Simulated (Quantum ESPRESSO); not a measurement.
# Phonons of Ba

Barium (Ba) in the cubic space group Im3̄m, with a = 4.770 Å. Frequencies computed with LDA in Quantum ESPRESSO by linear response on a 4 × 4 × 4 mesh of wavevectors, at the computed lattice constants. The density of states is smoothed a little.

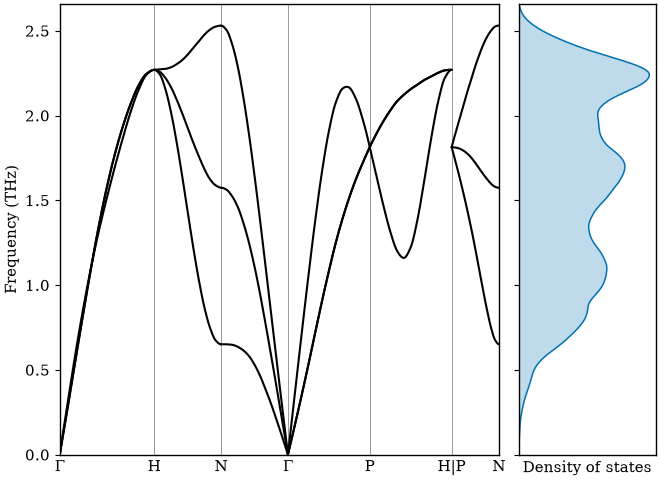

One atom in the primitive cell leaves just the three acoustic branches. The top of the dispersion is 2.53 THz, reached at N. Half of the modes lie below 1.62 THz, and the density of states is highest near 2.22 THz. Along Γ–P, for example, the two lowest branches coincide: they are the transverse acoustic pair, which reaches 1.81 THz at P. Next to Γ, towards H, the slopes of the three acoustic branches are 1.6, 1.6 and 1.7 km/s; these are the speeds of sound in that direction.

| point | frequencies (THz) |
| --- | --- |
| Γ | 0.00 (3×) |
| H | 2.27 (3×) |
| N | 0.65, 1.57, 2.53 |
| P | 1.81 (3×) |

Wall times in the study that this comes from, which may hold more runs than are used here (LDA, Ba, 1 atom, k-mesh 12×12×12, cutoff 63 Ry), on shared hosts:

| program | run | q-mesh | hardware | wall time |
| --- | --- | --- | --- | --- |
| Quantum ESPRESSO's pw.x | SCF | – | 4 MPI ranks of Arm Neoverse V2 | 6.8 s |
| Quantum ESPRESSO's ph.x | phonons by linear response | 4×4×4 | 4 MPI ranks of Arm Neoverse V2 | 31 min |
| Quantum ESPRESSO's matdyn.x | phonon dispersion | 4×4×4 | 1 thread of Arm Neoverse V2 | 0.46 s |

Each time is that of one step. Some steps read the files of earlier runs, which need not all be listed here.

[This study's Quantum ESPRESSO runs used version 7.5.]
